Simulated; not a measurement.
# Lattice vibrations of Na along high-symmetry lines

Na (space group P6₃/mmc, No. 194), with a = 3.604 Å and c = 5.929 Å. The phonons were computed with LDA by linear response on a 3 × 3 × 2 mesh of wavevectors (a plane-wave cutoff of 420 eV and 12 × 12 × 6 k-points), at the computed lattice constants. The density of states is smoothed a little.

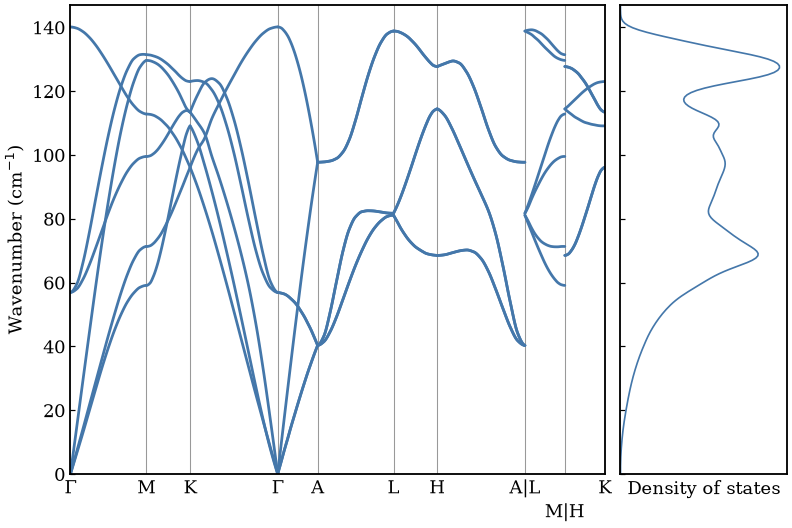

Six branches are drawn, three for each of the two atoms of the primitive cell. Next to Γ, towards M, the slopes of the three acoustic branches are 1.5, 1.6 and 3.3 km/s; these are the speeds of sound in that direction. Along Γ–A, for example, the two lowest branches coincide: they are the transverse acoustic pair, which reaches 40.3 cm⁻¹ at A.

```
point               frequencies (cm⁻¹)
    Γ         0.0 (3×), 56.9 (2×), 140
    M  59.1, 71.3, 99.5, 113, 130, 131
    K    96.1 (2×), 109, 113 (2×), 123
    A             40.3 (4×), 97.7 (2×)
    L   81.1 (2×), 81.7 (2×), 139 (2×)
    H    68.5 (2×), 114 (2×), 128 (2×)
```

Na normally takes another structure (Im3̄m).

The underlying crystal structure is not the ambient form of Na, or its cell was measured under non-ambient conditions.

Run time: 35 s on 2 threads of AMD EPYC 9R45 (Zen 5), shared host (DFPT phonons, LDA, Na, 2 atoms, k-mesh 12×12×6, cutoff 420 eV, q-mesh 3×3×2).
